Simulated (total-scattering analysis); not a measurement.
# Simulated diffraction from glassy 58SiO₂–16TiO₂–26K₂O (mol %)

999 atoms of glassy 58SiO₂–16TiO₂–26K₂O (mol %) at 300 K were simulated by classical molecular dynamics, Morse and Coulomb pair potential with partial charges (Pedone, Malavasi, Menziani, Cormack and Segre, J. Phys. Chem. B 110, 11780 (2006)). The density is 2.41 g/cm³. All curves are averages over 8.0 ps. How it was made: 999 atoms placed at random at 2.48 g/cm³, melted at 4000 K for 8 ps, cooled at 150 K/ps. So fast a quench leaves no time for crystals.

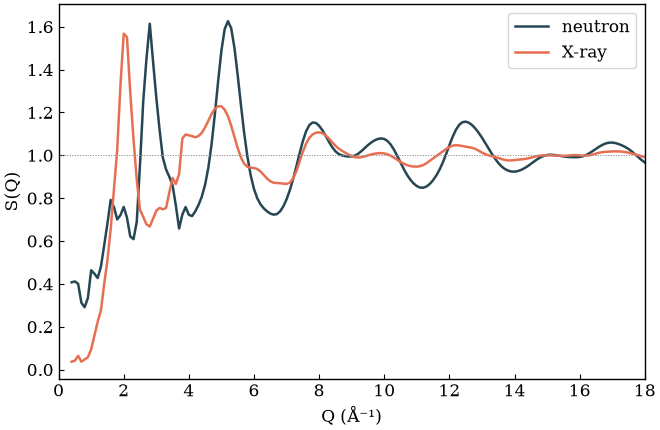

The X-ray curve is highest at Q = 2.04 Å⁻¹ (S ≈ 1.6), the neutron curve at 5.20 Å⁻¹ (S ≈ 1.6). The two differ because they weigh the pairs of atoms differently: Ti–O counts for 8 % with X-rays (at Q = 0, by the numbers of electrons) and −6 % with neutrons, O–O for 15 % and 53 %. Ti scatters neutrons with a negative length, so its pairs with other elements enter the neutron curve upside down. The first clear peak of the X-ray curve, at 2.04 Å⁻¹, stands for a repeat length of 2π/Q = 3.08 Å.

| pair (the largest shares) | share for X-rays at Q = 0 (%) | share for neutrons (%) |
| --- | --- | --- |
| O–O | 15.4 | 53.0 |
| Si–O | 17.8 | 25.2 |
| K–O | 21.9 | 20.2 |
| K–Si | 12.7 | 4.8 |
| Ti–O | 7.9 | −5.8 |
| K–K | 7.8 | 1.9 |

Measured cost: 2.7 min on 1 thread of Intel Xeon Platinum 8488C (Sapphire Rapids), shared host (LAMMPS, dynamics of 36979 steps in all, K58Ti18Si64O193, 999 atoms).
